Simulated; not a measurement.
# CdPSe₃ monolayer: how its atoms lie

CdPSe₃ monolayer; a = 6.394 Å in the plane. This is the relaxed structure, by LDA.

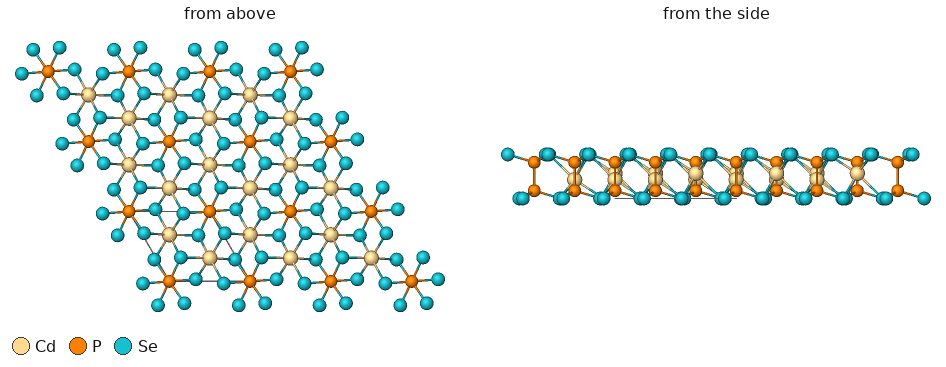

From bottom to top the planes hold Se, P, Cd, Cd, P, Se, and the layer measures 3.48 Å from the lowest to the highest nuclei. Around each Cd lie six Se, at the corners of a distorted octahedron, 2.74–2.83 Å away. Around each P lie three Se and one P, at the corners of a tetrahedron, 2.19–2.25 Å away. Seen from above, the upper and lower neighbours of Cd show at different places, turned by about 60°, which tells the octahedron from a prism.

Run time: 2.5 min on 4 threads of Arm Neoverse V1, shared host (cell relaxation, LDA, CdPSe3, 10 atoms, k-mesh 6×6×1, cutoff 420 eV).
